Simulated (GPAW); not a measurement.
**TlBr: what the settings do to the optical spectrum**

Settings are changed, step by step, from a base run on TlBr.

Method: DFT, LDA, plane-wave PAW (GPAW data sets), scalar-relativistic, RPA, optical limit, in GPAW 26.7.0.

## Step 1: The starting structure

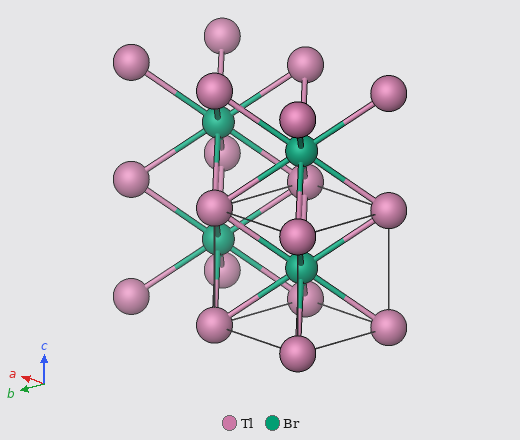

Start, viewed from a free direction; thallium pink, bromine teal. 2×1×2 cells are drawn. Some periodic images of atoms are drawn too.

Coordinates:

```xyz
2
Lattice="3.9800 0.0000 0.0000 0.0000 3.9800 0.0000 0.0000 0.0000 3.9800" Properties=species:S:1:pos:R:3 pbc="T T T"
Tl    0.0000    0.0000    0.0000
Br    1.9900    1.9900    1.9900
```

## Step 2: Bands for the response

At the fixed density, many empty bands are solved on the mesh of the response, since the spectrum sums over them.

This step: DFT, LDA, plane-wave PAW (GPAW data sets), scalar-relativistic, bands at fixed density (GPAW 26.7.0).

Contents of nscf.py:

```python
from ase.dft.bandgap import bandgap
from gpaw import GPAW, FermiDirac

calc = GPAW('gs.gpw').fixed_density(kpts={'size': (8, 8, 8), 'gamma': True}, nbands=48, convergence={'bands': 42},
                                    occupations=FermiDirac(0.001), txt='nscf.txt')
print('gap (eV)', bandgap(calc, output=None)[0])
print('direct gap (eV)', bandgap(calc, direct=True, output=None)[0])
print('top band over the Fermi level (eV)', min(calc.get_eigenvalues(kpt=k)[41] for k in range(len(calc.get_ibz_k_points()))) - calc.get_fermi_level())
calc.write('full.gpw', mode='all')
```

Started as:

```
> OMP_NUM_THREADS=1 python nscf.py
```

Numbers of over 12 decimals in the logs are rounded to 6 here.

Log:

```text
Diagonalizing LCAO Hamiltonian
Converting LCAO to pw mode
convergence criteria:
- Maximum integral of absolute [eigenst]ate change: 4e-08 eV^2 / valence electron
maximum number of iterations: 150

SCF iterations
|iter     |      energy | eigst |  dens |
|iter:   1||             | +3.64 |       |
|iter:   2||             | +2.28 |       |
|iter:   3||             | +1.33 |       |
[...]
|iter:  12||             | -6.29 |       |
|iter:  13||             | -6.95 |       |
|iter:  14||             | -7.45c|       |
SCF steps: 14
  __  _  _
 | _ |_)|_||  |
 |__||  | ||/\| - 26.7.0

Versions:
  Python: 3.12.14
  ASE:    3.29.0
  Numpy:  2.5.5
  Scipy:  1.18.1
  Libxc:  7.0.0

Input parameters:
  mode=PW(ecut=450.000000),
  convergence={'bands': 42},
  gpts=array([20, 20, 20]),
  kpts=MonkhorstPack(size=(8, 8, 8), gamma=True),
  maxiter=150,
  nbands=48,
  occupations=Occupations(name='fermi-dirac', width=0.001, fixmagmom=False),
  parallel={},
  xc=XC(name='LDA')

--- standard output ---
gap (eV) 1.627456
direct gap (eV) 1.627456
top band over the Fermi level (eV) 30.934932
```

The job ended after 36 s (1 thread of Intel Xeon Platinum 8259CL at 2.50GHz (Skylake/Cascade Lake), shared host; peak memory 0.19 GiB).

Numbers from this step:

```
gap on the k-mesh      : 1.627 eV
direct gap on the mesh : 1.627 eV
```

## Step 3: Dielectric function, RPA

Local fields let the induced charge screen the field inside the cell, which as a rule lowers ε, most along directions where the density is uneven.

This step: DFT, LDA, plane-wave PAW (GPAW data sets), scalar-relativistic, RPA, optical limit (GPAW 26.7.0).

Contents of df.py:

```python
from gpaw.response.df import DielectricFunction

df = DielectricFunction('full.gpw', frequencies={'type': 'nonlinear', 'domega0': 0.03, 'omega2': 8},
                        ecut=80,
                        eta=0.1,
                        nbands=42,
                        txt='df.txt')
for direction in ['x']:
    df.get_dielectric_function(xc='RPA', direction=direction, filename=f'df_{direction}.csv')
```

Started as:

```
> OMP_NUM_THREADS=1 python df.py
```

Log:

```text
Using integrator: PointIntegrator
NonLinearFrequencyDescriptor(from 0.000 to 49.845 eV, 465 points)
Nonperiodic BCs:  [False False False]
Using integrator: PointIntegrator
NonLinearFrequencyDescriptor(from 0.000 to 49.845 eV, 465 points)
Nonperiodic BCs:  [False False False]

Calculating chi0 body with:
    Ground state adapter containing:
    Number of spins: 1
    Number of kpoints: 512
    Number of irreducible kpoints: 35
    Number of completely occupied states: 10
    Number of partially occupied states: 10

    Linear response parametrization:
    q_c: [0.0, 0.0, 0.0]
[...]
Calculating chi0 optical extensions with:
    Ground state adapter containing:
    Number of spins: 1
    Number of kpoints: 512
    Number of irreducible kpoints: 35
    Number of completely occupied states: 10
    Number of partially occupied states: 10

    Linear response parametrization:
    Number of frequency points: 465
    Planewave cutoff: 80.0
    Number of bands: 42
    Number of planewaves: 93
    Broadening (eta): 0.1
Integrating chi0 head and wings.

Symmetries of q_c:
    Direct symmetries (Uq -> q): 48
    Indirect symmetries (TUq -> q): 0
In total 48 allowed symmetries.

35 groups of equivalent kpoints. 93.1640625% reduction.

Integral kind: spectral function wings
```

It took 9.8 s on 1 thread; peak memory 0.4 GiB.

This step gave:

| Item | Value |
| --- | --- |
| electronic dielectric constant ε∞, mean over x, y and z (by symmetry where fewer were run) | 6.077 |
| main peak of Im epsilon, first axis | 4.696 eV |
| centre of weight of the strongest loss peak in the window | 17.30 eV |

The Im ε, E ∥ x has structure finer than the step of the table below, so its rows give means over 1 eV, whole bins alone (the curve runs from 0 to 19.9 eV). Peaks (eV: height): 2.9: 5.52, 4.2: 11.0, 4.7: 12.1, 9.5: 2.51.

Values under the direct gap are tails of Lorentzian lines. Table of Im ε, E ∥ x by photon energy; means over each step:

```
photon energy (eV)  Im ε, E ∥ x
                 1        0.130
                 2        0.933
                 3         3.55
                 4         7.27
                 5         8.86
                 6         4.49
                 7         3.23
                 8         1.49
                 9         2.16
                10         1.83
                11         1.03
                12         1.09
                13         1.09
                14         1.13
                15         1.02
                16         1.15
                17        0.608
                18        0.431
                19        0.414
```

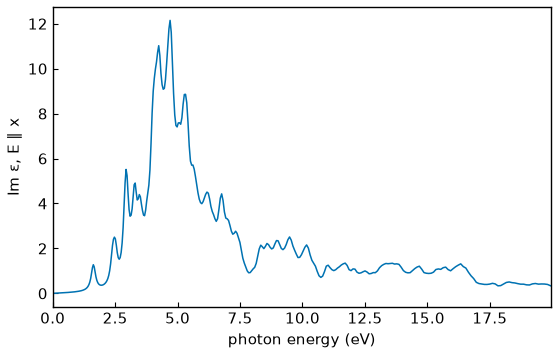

Im ε, E ∥ x, plotted against photon energy.

## Step 4: Broadening, 0.3 eV

Only the lines' width or shape changes, not the transitions.

Changes to df.py since step 3:

```diff
@@ -4,3 +4,3 @@
                         ecut=80,
-                        eta=0.1,
+                        eta=0.3,
                         nbands=42,
```

Started as:

```
> OMP_NUM_THREADS=1 python df.py
```

Log:

```text
Using integrator: PointIntegrator
NonLinearFrequencyDescriptor(from 0.000 to 49.845 eV, 465 points)
Nonperiodic BCs:  [False False False]
Using integrator: PointIntegrator
NonLinearFrequencyDescriptor(from 0.000 to 49.845 eV, 465 points)
Nonperiodic BCs:  [False False False]

Calculating chi0 body with:
    Ground state adapter containing:
    Number of spins: 1
    Number of kpoints: 512
    Number of irreducible kpoints: 35
    Number of completely occupied states: 10
    Number of partially occupied states: 10

    Linear response parametrization:
    q_c: [0.0, 0.0, 0.0]
[...]
Calculating chi0 optical extensions with:
    Ground state adapter containing:
    Number of spins: 1
    Number of kpoints: 512
    Number of irreducible kpoints: 35
    Number of completely occupied states: 10
    Number of partially occupied states: 10

    Linear response parametrization:
    Number of frequency points: 465
    Planewave cutoff: 80.0
    Number of bands: 42
    Number of planewaves: 93
    Broadening (eta): 0.3
Integrating chi0 head and wings.

Symmetries of q_c:
    Direct symmetries (Uq -> q): 48
    Indirect symmetries (TUq -> q): 0
In total 48 allowed symmetries.

35 groups of equivalent kpoints. 93.1640625% reduction.

Integral kind: spectral function wings
```

Elapsed: 9.4 s, on 1 thread; peak memory 0.4 GiB.

This step gave:

```
electronic dielectric constant ε∞, mean over x, y and z (by symmetry where fewer were run) : 6.053
main peak of Im epsilon, first axis                                                        : 4.636 eV
```

The Im ε has structure finer than the step of the table below, so its rows give means over 1 eV, whole bins alone (the curve runs from 0 to 19.9 eV). Peaks (eV: height): base run 2.9: 5.52, 4.2: 11.0, 4.7: 12.1, 9.5: 2.51; broadening, 0.3 eV 4.7: 8.83.

The runs together. The Im ε by photon energy; means over each step:

| photon energy (eV) | base run | broadening, 0.3 eV |
| --- | --- | --- |
| 1 | 0.130 | 0.288 |
| 2 | 0.933 | 1.12 |
| 3 | 3.55 | 3.43 |
| 4 | 7.27 | 6.72 |
| 5 | 8.86 | 7.73 |
| 6 | 4.49 | 4.62 |
| 7 | 3.23 | 3.13 |
| 8 | 1.49 | 1.80 |
| 9 | 2.16 | 2.07 |
| 10 | 1.83 | 1.76 |
| 11 | 1.03 | 1.17 |
| 12 | 1.09 | 1.10 |
| 13 | 1.09 | 1.10 |
| 14 | 1.13 | 1.12 |
| 15 | 1.02 | 1.02 |
| 16 | 1.15 | 1.06 |
| 17 | 0.608 | 0.660 |
| 18 | 0.431 | 0.461 |
| 19 | 0.414 | 0.432 |

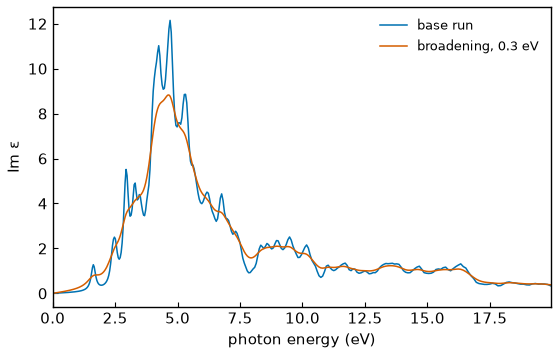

Im ε, plotted against photon energy.

ε∞ goes from 6.08 to 6.05 and the main peak goes from 4.70 to 4.64 eV, at about the same cost with the bands' step included (this step alone took 9.4 s, against 9.8 s).

## Step 5: Long-range kernel, α = 0.1 with scissors of 1.5 eV

A model kernel that shifts strength to the edge, as excitons do.

This step: DFT, LDA, plane-wave PAW (GPAW data sets), scalar-relativistic, linear-response TDDFT with the long-range kernel, α = 0.1, optical limit (GPAW 26.7.0).

Contents of df.py:

```python
from gpaw.response.df import DielectricFunction

df = DielectricFunction('full.gpw', frequencies={'type': 'nonlinear', 'domega0': 0.03, 'omega2': 8},
                        ecut=80,
                        eta=0.1,
                        nbands=42,
                        eshift=1.5,
                        txt='df.txt')
for direction in ['x']:
    df.get_dielectric_function(xc='LR0.1', direction=direction, filename=f'df_{direction}.csv')
```

Started as:

```
> OMP_NUM_THREADS=1 python df.py
```

Log:

```text
Using integrator: PointIntegrator
NonLinearFrequencyDescriptor(from 0.000 to 49.845 eV, 465 points)
Nonperiodic BCs:  [False False False]
Using integrator: PointIntegrator
NonLinearFrequencyDescriptor(from 0.000 to 49.845 eV, 465 points)
Nonperiodic BCs:  [False False False]

Calculating chi0 body with:
    Ground state adapter containing:
    Number of spins: 1
    Number of kpoints: 512
    Number of irreducible kpoints: 35
    Number of completely occupied states: 10
    Number of partially occupied states: 10

    Linear response parametrization:
    q_c: [0.0, 0.0, 0.0]
[...]
Calculating chi0 optical extensions with:
    Ground state adapter containing:
    Number of spins: 1
    Number of kpoints: 512
    Number of irreducible kpoints: 35
    Number of completely occupied states: 10
    Number of partially occupied states: 10

    Linear response parametrization:
    Number of frequency points: 465
    Planewave cutoff: 80.0
    Number of bands: 42
    Number of planewaves: 93
    Broadening (eta): 0.1
Integrating chi0 head and wings.

Symmetries of q_c:
    Direct symmetries (Uq -> q): 48
    Indirect symmetries (TUq -> q): 0
In total 48 allowed symmetries.

35 groups of equivalent kpoints. 93.1640625% reduction.

Integral kind: spectral function wings
```

Run time: 9.8 s. Hardware: 1 thread; peak memory 0.4 GiB.

Numbers from this step:

```
electronic dielectric constant ε∞, mean over x, y and z (by symmetry where fewer were run) : 5.036
main peak of Im epsilon, first axis                                                        : 6.173 eV
```

The Im ε has structure finer than the step of the table below, so its rows give means over 1 eV, whole bins alone (the curve runs from 0 to 19.9 eV). Peaks (eV: height): base run 2.9: 5.52, 4.2: 11.0, 4.7: 12.1, 9.5: 2.51; long-range kernel, α = 0.1 with scissors of 1.5 eV 4.4: 6.25, 4.8: 5.51, 5.7: 11.8, 6.2: 12.3, 11.0: 2.47.

The runs together. The Im ε by photon energy; means over each step:

```
photon energy (eV)  base run  long-range kernel, α = 0.1 with scissors of 1.5 eV
                 1     0.130                                              0.0245
                 2     0.933                                              0.0691
                 3      3.55                                               0.512
                 4      7.27                                                2.33
                 5      8.86                                                5.04
                 6      4.49                                                10.4
                 7      3.23                                                6.27
                 8      1.49                                                3.81
                 9      2.16                                                1.98
                10      1.83                                                1.93
                11      1.03                                                2.03
                12      1.09                                                1.36
                13      1.09                                                1.17
                14      1.13                                               0.961
                15      1.02                                                1.28
                16      1.15                                                1.03
                17     0.608                                                1.05
                18     0.431                                                1.01
                19     0.414                                               0.410
```

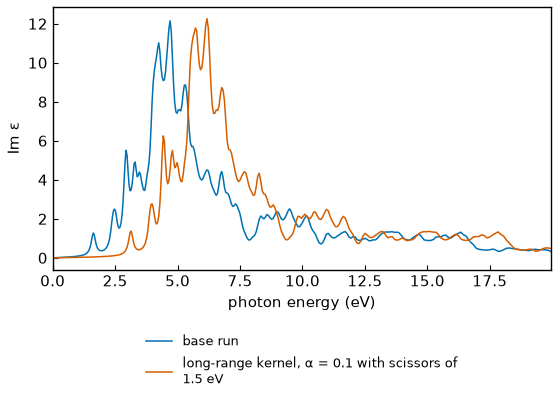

Im ε, plotted against photon energy.

ε∞ goes from 6.08 to 5.04 and the main peak goes from 4.70 to 6.17 eV, at about the same cost with the bands' step included (this step alone took 9.8 s, against 9.8 s). Kernel and scissors change together here, so their effects are mixed.

## Step 6: Another setting tried

In this try the input is made faulty on purpose, to show what that does.

This step: DFT, LDA, plane-wave PAW (GPAW data sets), scalar-relativistic, RPA, optical limit (GPAW 26.7.0).

Contents of df.py:

```python
from gpaw.response.df import DielectricFunction

df = DielectricFunction('full.gpw', frequencies={'type': 'nonlinear', 'domega0': 0.03, 'omega2': 8},
                        ecut=80,
                        eta=0.1,
                        nbands=11,
                        txt='df.txt')
for direction in ['x']:
    df.get_dielectric_function(xc='RPA', direction=direction, filename=f'df_{direction}.csv')
```

Started as:

```
> OMP_NUM_THREADS=1 python df.py
```

Log:

```text
Using integrator: PointIntegrator
NonLinearFrequencyDescriptor(from 0.000 to 20.694 eV, 334 points)
Nonperiodic BCs:  [False False False]
Using integrator: PointIntegrator
NonLinearFrequencyDescriptor(from 0.000 to 20.694 eV, 334 points)
Nonperiodic BCs:  [False False False]

Calculating chi0 body with:
    Ground state adapter containing:
    Number of spins: 1
    Number of kpoints: 512
    Number of irreducible kpoints: 35
    Number of completely occupied states: 10
    Number of partially occupied states: 10

    Linear response parametrization:
    q_c: [0.0, 0.0, 0.0]
    Number of frequency points: 334
    Planewave cutoff: 80.0
    Number of bands: 11
    Number of planewaves: 93
    Broadening (eta): 0.1

Integrating chi0 body.

Symmetries of q_c:
    Direct symmetries (Uq -> q): 48
    Indirect symmetries (TUq -> q): 0
In total 48 allowed symmetries.

35 groups of equivalent kpoints. 93.1640625% reduction.

Integral kind: spectral function

Calculating chi0 optical extensions with:
    Ground state adapter containing:
    Number of spins: 1
    Number of kpoints: 512
    Number of irreducible kpoints: 35
    Number of completely occupied states: 10
    Number of partially occupied states: 10

    Linear response parametrization:
    Number of frequency points: 334
    Planewave cutoff: 80.0
    Number of bands: 11
    Number of planewaves: 93
    Broadening (eta): 0.1
Integrating chi0 head and wings.

Symmetries of q_c:
    Direct symmetries (Uq -> q): 48
    Indirect symmetries (TUq -> q): 0
In total 48 allowed symmetries.

35 groups of equivalent kpoints. 93.1640625% reduction.

Integral kind: spectral function wings
```

The job ended after 5.6 s (1 thread; peak memory 0.35 GiB).

The run finished. A setting was moved off its sound value on purpose, so it serves as a test and not as the result.

The fault put into the input: too few bands in the response.

The base run's input doesn't have this fault.

ε∞ goes from 6.08 to 4.41, the main peak hardly moves (4.696 to 4.692 eV) and another loss peak is now the strongest, at 9.63 eV against 17.3 eV before, at about the same cost with the bands' step included (this step alone took 5.6 s, against 9.8 s).

The Im ε has structure finer than the step of the table below, so its rows give means over 1 eV, whole bins alone (the curve runs from 0 to 19.9 eV). Peaks (eV: height): sound run 2.9: 5.52, 4.2: 11.0, 4.7: 12.1, 9.5: 2.51; this run 2.9: 5.56, 3.3: 5.03, 4.2: 11.6, 4.7: 11.8.

The runs together. The Im ε by photon energy; means over each step:

```csv
photon energy (eV),sound run,this run
1,0.130,0.123
2,0.933,0.911
3,3.55,3.58
4,7.27,7.34
5,8.86,6.56
6,4.49,1.23
7,3.23,0.338
8,1.49,0.417
9,2.16,0.553
10,1.83,0.0784
11,1.03,0.0339
12,1.09,0.0902
13,1.09,0.291
14,1.13,0.432
15,1.02,0.0761
16,1.15,0.0240
17,0.608,0.0285
18,0.431,0.0155
19,0.414,0.00489
```

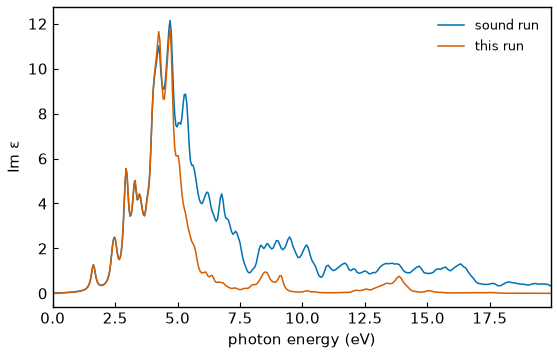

Im ε against photon energy.

## Step 7: Bootstrap kernel with scissors of 1.5 eV

A long-range kernel whose strength is iterated with ε.

This step: DFT, LDA, plane-wave PAW (GPAW data sets), scalar-relativistic, linear-response TDDFT with the bootstrap kernel, optical limit (GPAW 26.7.0).

Contents of df.py:

```python
from gpaw.response.df import DielectricFunction

df = DielectricFunction('full.gpw', frequencies={'type': 'nonlinear', 'domega0': 0.03, 'omega2': 8},
                        ecut=80,
                        eta=0.1,
                        nbands=42,
                        eshift=1.5,
                        txt='df.txt')
for direction in ['x']:
    df.get_dielectric_function(xc='Bootstrap', direction=direction, filename=f'df_{direction}.csv')
```

Started as:

```
> OMP_NUM_THREADS=1 python df.py
```

Log:

```text
Using integrator: PointIntegrator
NonLinearFrequencyDescriptor(from 0.000 to 49.845 eV, 465 points)
Nonperiodic BCs:  [False False False]
Using integrator: PointIntegrator
NonLinearFrequencyDescriptor(from 0.000 to 49.845 eV, 465 points)
Nonperiodic BCs:  [False False False]

Calculating chi0 body with:
    Ground state adapter containing:
    Number of spins: 1
    Number of kpoints: 512
    Number of irreducible kpoints: 35
    Number of completely occupied states: 10
    Number of partially occupied states: 10

    Linear response parametrization:
    q_c: [0.0, 0.0, 0.0]
[...]
Calculating chi0 optical extensions with:
    Ground state adapter containing:
    Number of spins: 1
    Number of kpoints: 512
    Number of irreducible kpoints: 35
    Number of completely occupied states: 10
    Number of partially occupied states: 10

    Linear response parametrization:
    Number of frequency points: 465
    Planewave cutoff: 80.0
    Number of bands: 42
    Number of planewaves: 93
    Broadening (eta): 0.1
Integrating chi0 head and wings.

Symmetries of q_c:
    Direct symmetries (Uq -> q): 48
    Indirect symmetries (TUq -> q): 0
In total 48 allowed symmetries.

35 groups of equivalent kpoints. 93.1640625% reduction.

Integral kind: spectral function wings
```

The job ended after 9.7 s (1 thread; peak memory 0.4 GiB).

This step gave:

| Item | Value |
| --- | --- |
| electronic dielectric constant ε∞, mean over x, y and z (by symmetry where fewer were run) | 5.629 |
| main peak of Im epsilon, first axis | 5.511 eV |

(Part 1 of 2 ends here.)

[Machine, clock and banner lines and Python warnings are left out of the logs.]

[Logs are printed without paths, hosts, clocks, repeated set-up lines and the standing remarks that a program may print on its own settings, such as how far it seeks lower states.]

[Hosts, paths, dates, database ids (printed as entryN), source tags and the programs' standing remarks are cut or masked in the printed files.]
